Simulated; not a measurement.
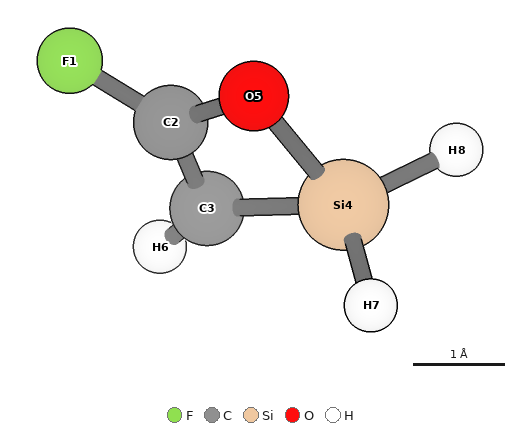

Fig. 1: The starting structure (ball-and-stick view, seen at a tilt; atoms are numbered from 1 in the order of the input). Bond lengths as drawn: C–C 1.34 Å, C–F 1.31 Å, C–H 1.07 Å, C–O 1.35 Å, C–Si 1.82 Å, H–Si 1.48 Å and O–Si 1.74 Å.

C$_{2}$H$_{3}$FOSi: molecular dynamics

System: C$_{2}$H$_{3}$FOSi, SMILES FC1=C[SiH2]O1.
Method: RKS revPBE-d3bj/def2-SVP.

The geometry comes from this level: PBE0-D4/def2-TZVP. Figures and captions count atoms from 1; the log counts them from 0 in places.

Log
```
Functional definition: revPBE
  name "revPBE"
  cite "Zhang & Yang, Phys. Rev. Lett. 80, 890 (1998) doi:10.1103/PhysRevLett.80.890"
  cite "Perdew, Burke & Ernzerhof, Phys. Rev. Lett. 77, 3865 (1996) doi:10.1103/PhysRevLett.77.3865"
  parameter kappa = 1.245
  parameter beta = 0.06672455060314922
  exchange = pbe_x(kappa = kappa, mu = beta*pi^2/3)
  correlation = pbe_c(beta = beta)
977 factors; their error is unknown
mean field evaluation 1: about -14744.3109 eV, gradient 6.0e1 eV
mean field evaluation 2: about -14729.8255 eV, gradient 9.3e1 eV
mean field evaluation 4: about -14752.0896 eV, gradient 8.3e0 eV
mean field evaluation 8: about -14752.2381 eV, gradient 2.0e-1 eV
mean field evaluation 16: about -14752.1719 eV, gradient 7.7e-5 eV
mean field -14752.17189071 eV, -542.1323176025 hartree, gradient 9.6e-6 eV, S^2 0.000000; 0 other end points of the search recorded, 0 dependent functions left out
the calculation of the forces begins
reference -14752.17192503 eV, -542.1323188635 hartree; 23, 23 occupied and 66, 66 virtual orbitals, 977 factors
md step     0: t =     0.00 fs  T =  1500.0 K  F+E_penalty+E_count = -14752.56041583 eV  E_kin = 1.163340 eV  conserved = -14751.39707583 eV  (27 SCF iters)
these checks for a lower state are left out or cut short: starts, cluster_reference, orbital_swaps, neighbouring_geometries, increment
977 factors; their error is unknown
mean field -14752.08758934 eV, -542.1292195840 hartree, gradient 1.2e-5 eV, S^2 0.000000; 0 other end points of the search recorded, 0 dependent functions left out
[... from here on the field's lines of each further geometry are left out, up to the last ...]
md step     1: t =     0.50 fs  T =  1394.0 K  F+E_penalty+E_count = -14752.47757115 eV  E_kin = 1.081110 eV  conserved = -14751.39646184 eV  (30 SCF iters, 3 dispersion substeps)
md step     2: t =     1.00 fs  T =  1185.7 K  F+E_penalty+E_count = -14752.31221282 eV  E_kin = 0.919579 eV  conserved = -14751.39263861 eV  (30 SCF iters, 3 dispersion substeps)
md step     3: t =     1.50 fs  T =   954.1 K  F+E_penalty+E_count = -14752.12720386 eV  E_kin = 0.739958 eV  conserved = -14751.38726294 eV  (31 SCF iters, 3 dispersion substeps)
md step     4: t =     2.00 fs  T =   799.6 K  F+E_penalty+E_count = -14752.00456201 eV  E_kin = 0.620152 eV  conserved = -14751.38444873 eV  (31 SCF iters, 3 dispersion substeps)
md step     5: t =     2.50 fs  T =   774.3 K  F+E_penalty+E_count = -14751.98676935 eV  E_kin = 0.600486 eV  conserved = -14751.38635656 eV  (31 SCF iters, 3 dispersion substeps)
md step     6: t =     3.00 fs  T =   846.3 K  F+E_penalty+E_count = -14752.04672345 eV  E_kin = 0.656340 eV  conserved = -14751.39050606 eV  (32 SCF iters, 3 dispersion substeps)
md step     7: t =     3.50 fs  T =   938.7 K  F+E_penalty+E_count = -14752.12119961 eV  E_kin = 0.728023 eV  conserved = -14751.39336994 eV  (32 SCF iters, 3 dispersion substeps)
md step     8: t =     4.00 fs  T =   990.4 K  F+E_penalty+E_count = -14752.16173482 eV  E_kin = 0.768092 eV  conserved = -14751.39392597 eV  (32 SCF iters, 3 dispersion substeps)
md step     9: t =     4.50 fs  T =   980.6 K  F+E_penalty+E_count = -14752.15314553 eV  E_kin = 0.760503 eV  conserved = -14751.39303041 eV  (31 SCF iters, 3 dispersion substeps)
md step    10: t =     5.00 fs  T =   918.7 K  F+E_penalty+E_count = -14752.10372611 eV  E_kin = 0.712536 eV  conserved = -14751.39169243 eV  (32 SCF iters, 3 dispersion substeps)
md step    11: t =     5.50 fs  T =   826.3 K  F+E_penalty+E_count = -14752.03068313 eV  E_kin = 0.640869 eV  conserved = -14751.39043425 eV  (31 SCF iters, 3 dispersion substeps)
md step    12: t =     6.00 fs  T =   725.8 K  F+E_penalty+E_count = -14751.95157827 eV  E_kin = 0.562901 eV  conserved = -14751.38941554 eV  (31 SCF iters, 3 dispersion substeps)
md step    13: t =     6.50 fs  T =   636.1 K  F+E_penalty+E_count = -14751.88114628 eV  E_kin = 0.493344 eV  conserved = -14751.38865762 eV  (32 SCF iters, 3 dispersion substeps)
md step    14: t =     7.00 fs  T =   571.6 K  F+E_penalty+E_count = -14751.83049175 eV  E_kin = 0.443311 eV  conserved = -14751.38815440 eV  (32 SCF iters, 3 dispersion substeps)
md step    15: t =     7.50 fs  T =   541.7 K  F+E_penalty+E_count = -14751.80691340 eV  E_kin = 0.420092 eV  conserved = -14751.38791690 eV  (32 SCF iters, 3 dispersion substeps)
md step    16: t =     8.00 fs  T =   550.4 K  F+E_penalty+E_count = -14751.81363939 eV  E_kin = 0.426885 eV  conserved = -14751.38798223 eV  (32 SCF iters, 3 dispersion substeps)
md step    17: t =     8.50 fs  T =   595.9 K  F+E_penalty+E_count = -14751.84920758 eV  E_kin = 0.462168 eV  conserved = -14751.38842158 eV  (29 SCF iters, 3 dispersion substeps)
md step    18: t =     9.00 fs  T =   668.7 K  F+E_penalty+E_count = -14751.90641581 eV  E_kin = 0.518655 eV  conserved = -14751.38932783 eV  (32 SCF iters, 3 dispersion substeps)
md step    19: t =     9.50 fs  T =   750.6 K  F+E_penalty+E_count = -14751.97113545 eV  E_kin = 0.582166 eV  conserved = -14751.39075850 eV  (32 SCF iters, 3 dispersion substeps)
the calculation of the forces begins
reference -14751.63760290 eV, -542.1126828873 hartree; 23, 23 occupied and 66, 66 virtual orbitals, 977 factors
977 factors; their error is unknown
mean field evaluation 192: about -14751.6376 eV, gradient 2.5e-2 eV
mean field -14751.63756690 eV, -542.1126815645 hartree, gradient 1.4e-5 eV, S^2 0.000000; 1 other end points of the search recorded, 0 dependent functions left out
the calculation of the forces begins
reference -14751.63760290 eV, -542.1126828873 hartree; 23, 23 occupied and 66, 66 virtual orbitals, 977 factors
md step    20: t =    10.00 fs  T =   814.2 K  F+E_penalty+E_count = -14752.02198084 eV  E_kin = 0.631441 eV  conserved = -14751.39258949 eV  (29 SCF iters, 3 dispersion substeps)
```

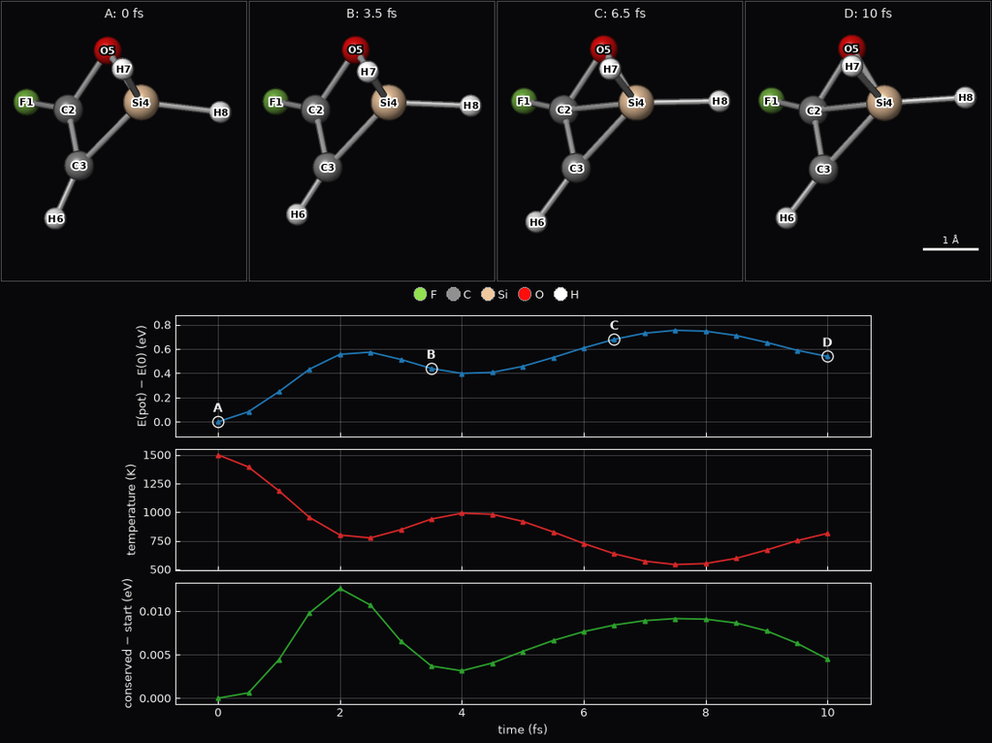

Fig. 2: Frames of the molecular dynamics (ball-and-stick, seen at a tilt) above the curves, on which the letters mark them. The trajectory kept here has 21 frames over 10 fs. The temperature starts at 1500 K, ranges from 542 to 1500 K and averages 691 K over the second half. The potential energy ends 0.538 eV above its first value. The conserved quantity stays within 0.013 eV. After an unweighted best fit of the last frame on the first, the root-mean-square displacement is 0.15 Å.

```
Total energy: -14752.02201683 eV, -542.1268098390 hartree
Atom 0 at    -0.426121     1.544528     1.687409 Å, force     0.350368     1.198817     1.862250 eV/Å
Atom 1 at    -0.181987     0.668755     0.769604 Å, force    -0.804478     0.352447    -0.010129 eV/Å
Atom 2 at     0.784108    -0.304637     0.677239 Å, force    -0.164593     0.675799     0.905160 eV/Å
Atom 3 at    -0.103343    -0.506973    -0.912850 Å, force     1.344420     0.555621    -3.213489 eV/Å
Atom 4 at    -1.098109     0.815063    -0.232974 Å, force     0.876690    -1.334359    -0.329735 eV/Å
Atom 5 at     1.599721    -0.335138     1.466643 Å, force    -0.739264    -0.511490    -1.185183 eV/Å
Atom 6 at     0.710204     0.135773    -2.222484 Å, force    -0.944110    -0.819327     1.498845 eV/Å
Atom 7 at    -0.969677    -1.596353    -1.486627 Å, force     0.080967    -0.117509     0.472282 eV/Å
Dipole moment:     0.159121    -0.263577     0.001643 e Å
```

Trajectory as extended XYZ (Å, eV, eV/Å), 12 of the 21 frames kept, from step=0 to step=20
```
8
Properties=species:S:1:pos:R:3:forces:R:3 step=0 time_fs=0.0 energy=-14752.56042 temperature=1500.0
F    -0.4335    1.5515    1.7526   -0.1489   0.6113   0.7263
C    -0.1964    0.7026    0.7869   -0.2500   0.3849   0.2386
C     0.7427   -0.2491    0.6499    0.6849  -0.6767  -0.0739
Si   -0.1023   -0.5139   -0.9423    0.4281  -0.7894  -0.6055
O    -1.0352    0.7858   -0.2639   -1.1482   0.8466  -0.3184
H     1.5306   -0.5326    1.3232    0.4960  -0.1996   0.3908
H     0.5352   -0.0922   -2.2094    0.1368   0.0941  -0.2981
H    -0.9490   -1.7091   -1.1526   -0.1987  -0.2712  -0.0597
8
Properties=species:S:1:pos:R:3:forces:R:3 step=2 time_fs=1.0 energy=-14752.31221 temperature=1185.7
F    -0.4320    1.5455    1.7397   -0.2544   1.2349   1.4654
C    -0.1966    0.7067    0.7931    0.2213  -0.7498  -0.7603
C     0.7525   -0.2589    0.6535   -2.7601   0.8659  -2.3392
Si   -0.1017   -0.5113   -0.9396   -0.1324  -1.1600   0.4403
O    -1.0405    0.7885   -0.2606   -0.9040   0.6521  -0.1808
H     1.4791   -0.4762    1.3037    3.2450  -1.1451   2.7068
H     0.5187   -0.0918   -2.1471    0.7049   0.4779  -1.3742
H    -0.9563   -1.7014   -1.1988   -0.1203  -0.1758   0.0419
8
Properties=species:S:1:pos:R:3:forces:R:3 step=4 time_fs=2.0 energy=-14752.00456 temperature=799.6
F    -0.4306    1.5402    1.7276   -0.3601   1.8839   2.2317
C    -0.1967    0.7103    0.7987    0.5533  -1.7653  -1.7492
C     0.7602   -0.2680    0.6552   -4.6716   1.6110  -3.5283
Si   -0.1011   -0.5091   -0.9367   -0.7147  -1.5435   1.3165
O    -1.0465    0.7916   -0.2574   -0.6713   0.4472  -0.0733
H     1.4578   -0.4304    1.3095    4.6435  -1.4314   3.9783
H     0.5090   -0.0869   -2.0980    1.2323   0.8448  -2.3292
H    -0.9647   -1.6953   -1.2446   -0.0114  -0.0466   0.1536
8
Properties=species:S:1:pos:R:3:forces:R:3 step=5 time_fs=2.5 energy=-14751.98677 temperature=774.3
F    -0.4300    1.5379    1.7220   -0.4065   2.1938   2.5986
C    -0.1965    0.7116    0.8011    0.6527  -2.1869  -2.1990
C     0.7627   -0.2722    0.6550   -4.3499   1.6006  -3.0181
Si   -0.1009   -0.5082   -0.9351   -0.9392  -1.6796   1.5318
O    -1.0496    0.7932   -0.2558   -0.5646   0.3441  -0.0370
H     1.4634   -0.4126    1.3262    4.1573  -1.2602   3.5306
H     0.5082   -0.0816   -2.0812    1.4025   0.9669  -2.6172
H    -0.9690   -1.6925   -1.2670    0.0478   0.0213   0.2103
8
Properties=species:S:1:pos:R:3:forces:R:3 step=7 time_fs=3.5 energy=-14752.12120 temperature=938.7
F    -0.4289    1.5341    1.7117   -0.4720   2.7254   3.2338
C    -0.1959    0.7128    0.8044    0.7406  -2.8144  -2.9199
C     0.7652   -0.2794    0.6531   -2.1161   1.3208  -0.5176
Si   -0.1007   -0.5068   -0.9315   -1.1130  -1.7354   1.3133
O    -1.0560    0.7967   -0.2527   -0.3644   0.1351   0.0009
H     1.5019   -0.3854    1.3826    1.7324  -0.7718   1.1751
H     0.5170   -0.0640   -2.0668    1.4299   0.9927  -2.6052
H    -0.9772   -1.6866   -1.3102    0.1627   0.1476   0.3197
8
Properties=species:S:1:pos:R:3:forces:R:3 step=9 time_fs=4.5 energy=-14752.15315 temperature=980.6
F    -0.4280    1.5317    1.7031   -0.4832   3.0630   3.6534
C    -0.1946    0.7117    0.8053    0.7153  -3.1149  -3.3062
C     0.7660   -0.2857    0.6507    0.0059   1.1551   1.8250
Si   -0.1009   -0.5060   -0.9275   -0.8912  -1.4880   0.3427
O    -1.0627    0.8002   -0.2495   -0.1673  -0.0838   0.0007
H     1.5572   -0.3658    1.4504   -0.4911  -0.4994  -1.0553
H     0.5392   -0.0370   -2.0768    1.0532   0.7234  -1.8772
H    -0.9838   -1.6794   -1.3504    0.2583   0.2446   0.4170
8
Properties=species:S:1:pos:R:3:forces:R:3 step=11 time_fs=5.5 energy=-14752.03068 temperature=826.3
F    -0.4274    1.5308    1.6963   -0.4263   3.1454   3.7912
C    -0.1928    0.7082    0.8036    0.5863  -3.0517  -3.3024
C     0.7668   -0.2910    0.6498    1.1593   1.1050   3.0926
Si   -0.1014   -0.5058   -0.9233   -0.4359  -1.0619  -0.9116
O    -1.0695    0.8037   -0.2464    0.0338  -0.3140  -0.0282
H     1.6084   -0.3510    1.5087   -1.7183  -0.4189  -2.2966
H     0.5714   -0.0032   -2.1046    0.4794   0.2982  -0.8399
H    -0.9880   -1.6698   -1.3865    0.3217   0.2979   0.4948
8
Properties=species:S:1:pos:R:3:forces:R:3 step=13 time_fs=6.5 energy=-14751.88115 temperature=636.1
F    -0.4270    1.5316    1.6914   -0.3024   2.9654   3.6419
C    -0.1905    0.7022    0.7993    0.3545  -2.6318  -2.9268
C     0.7685   -0.2954    0.6513    1.6247   1.0565   3.5301
Si   -0.1021   -0.5059   -0.9195    0.0558  -0.6087  -2.0041
O    -1.0763    0.8070   -0.2433    0.2358  -0.5510  -0.0789
H     1.6435   -0.3404    1.5454   -2.2467  -0.4115  -2.8150
H     0.6082    0.0335   -2.1405   -0.0661  -0.1173   0.1061
H    -0.9891   -1.6573   -1.4180    0.3445   0.2984   0.5467
8
Properties=species:S:1:pos:R:3:forces:R:3 step=15 time_fs=7.5 energy=-14751.80691 temperature=541.7
F    -0.4267    1.5338    1.6884   -0.1285   2.5713   3.2591
C    -0.1879    0.6941    0.7926    0.0402  -1.9233  -2.2578
C     0.7715   -0.2989    0.6556    1.6899   0.9667   3.4372
Si   -0.1027   -0.5062   -0.9164    0.4911  -0.2053  -2.7424
O    -1.0829    0.8100   -0.2402    0.4333  -0.7881  -0.1448
H     1.6574   -0.3336    1.5555   -2.3716  -0.4258  -2.9092
H     0.6445    0.0691   -2.1756   -0.4769  -0.4383   0.7904
H    -0.9870   -1.6421   -1.4443    0.3225   0.2427   0.5674
8
Properties=species:S:1:pos:R:3:forces:R:3 step=16 time_fs=8.0 energy=-14751.81364 temperature=550.4
F    -0.4266    1.5354    1.6875   -0.0309   2.3193   3.0074
C    -0.1866    0.6895    0.7886   -0.1354  -1.4950  -1.8472
C     0.7734   -0.3004    0.6588    1.5988   0.9078   3.2285
Si   -0.1030   -0.5063   -0.9151    0.6841  -0.0272  -2.9751
O    -1.0861    0.8113   -0.2387    0.5290  -0.9045  -0.1811
H     1.6559   -0.3318    1.5501   -2.3127  -0.4363  -2.8295
H     0.6611    0.0855   -2.1907   -0.6272  -0.5581   1.0320
H    -0.9847   -1.6336   -1.4554    0.2944   0.1941   0.5650
8
Properties=species:S:1:pos:R:3:forces:R:3 step=18 time_fs=9.0 energy=-14751.90642 temperature=668.7
F    -0.4264    1.5395    1.6868    0.1675   1.7619   2.4421
C    -0.1841    0.6793    0.7795   -0.4904  -0.5691  -0.9444
C     0.7784   -0.3028    0.6670    1.0843   0.7797   2.4325
Si   -0.1034   -0.5067   -0.9134    1.0330   0.2882  -3.2103
O    -1.0923    0.8135   -0.2358    0.7111  -1.1285  -0.2562
H     1.6366   -0.3312    1.5194   -1.8770  -0.4640  -2.3478
H     0.6896    0.1141   -2.2130   -0.8344  -0.7268   1.3497
H    -0.9782   -1.6152   -1.4735    0.2059   0.0586   0.5344
8
Properties=species:S:1:pos:R:3:forces:R:3 step=20 time_fs=10.0 energy=-14752.02198 temperature=814.2
F    -0.4261    1.5445    1.6874    0.3504   1.1988   1.8622
C    -0.1820    0.6688    0.7696   -0.8045   0.3524  -0.0101
C     0.7841   -0.3046    0.6772   -0.1646   0.6758   0.9052
Si   -0.1033   -0.5070   -0.9129    1.3444   0.5556  -3.2135
O    -1.0981    0.8151   -0.2330    0.8767  -1.3344  -0.3297
H     1.5997   -0.3351    1.4666   -0.7393  -0.5115  -1.1852
H     0.7102    0.1358   -2.2225   -0.9441  -0.8193   1.4988
H    -0.9697   -1.5964   -1.4866    0.0810  -0.1175   0.4723
```

This output came from the following input.

Input file
```yaml
crystal:
  periodic: [false, false, false]
  atoms:
    - {symbol: F, position_ang: [-0.433502, 1.551466, 1.752570]}
    - {symbol: C, position_ang: [-0.196408, 0.702586, 0.786851]}
    - {symbol: C, position_ang: [0.742705, -0.249085, 0.649908]}
    - {symbol: Si, position_ang: [-0.102300, -0.513889, -0.942303]}
    - {symbol: O, position_ang: [-1.035189, 0.785766, -0.263916]}
    - {symbol: H, position_ang: [1.530625, -0.532563, 1.323245]}
    - {symbol: H, position_ang: [0.535151, -0.092161, -2.209383]}
    - {symbol: H, position_ang: [-0.948983, -1.709119, -1.152571]}
basis:
  gaussian: {orbitals: def2-SVP}
hamiltonian: {xc: {name: revPBE}, dispersion: d3bj}
md: {timestep: 0.5 fs, n_steps: 20, ensemble: nvt_nose_hoover, temperature: 1500, initial_velocities: maxwell_boltzmann, seed: 994}
```

Run as:
```bash
dft run in.yaml --threads 2 --pin off --events-out ev --progress --plain --max-ram 4352MiB
```

Summary

- outcome: finished
- mean temperature over the second half: 691 K
- trajectory: 20 steps, 10 fs
- ensemble: nvt_nose_hoover
- temperature in the input: 1500 K
- time step: 0.5 fs
- potential energy (last step): −14752.0220 eV
- mean-field energy (last step): −14751.6376 eV
- dispersion energy (last step): −0.3844 eV
- SCF solution under orbital rotations (last step): stable
- largest force (length of the vector) (last step): 3.527 eV/Å
- dipole moment (last step): 1.48 D
- hardware: 2 threads of Arm Neoverse V2, 23 GiB of memory available, shared host
- wall time: 27 s (CPU time 52 s)
- peak memory: 0.42 GiB

Notes

So short a trajectory is not equilibrated. The temperature stays far from the 1500 K of the thermostat over the second half: the run isn't equilibrated.
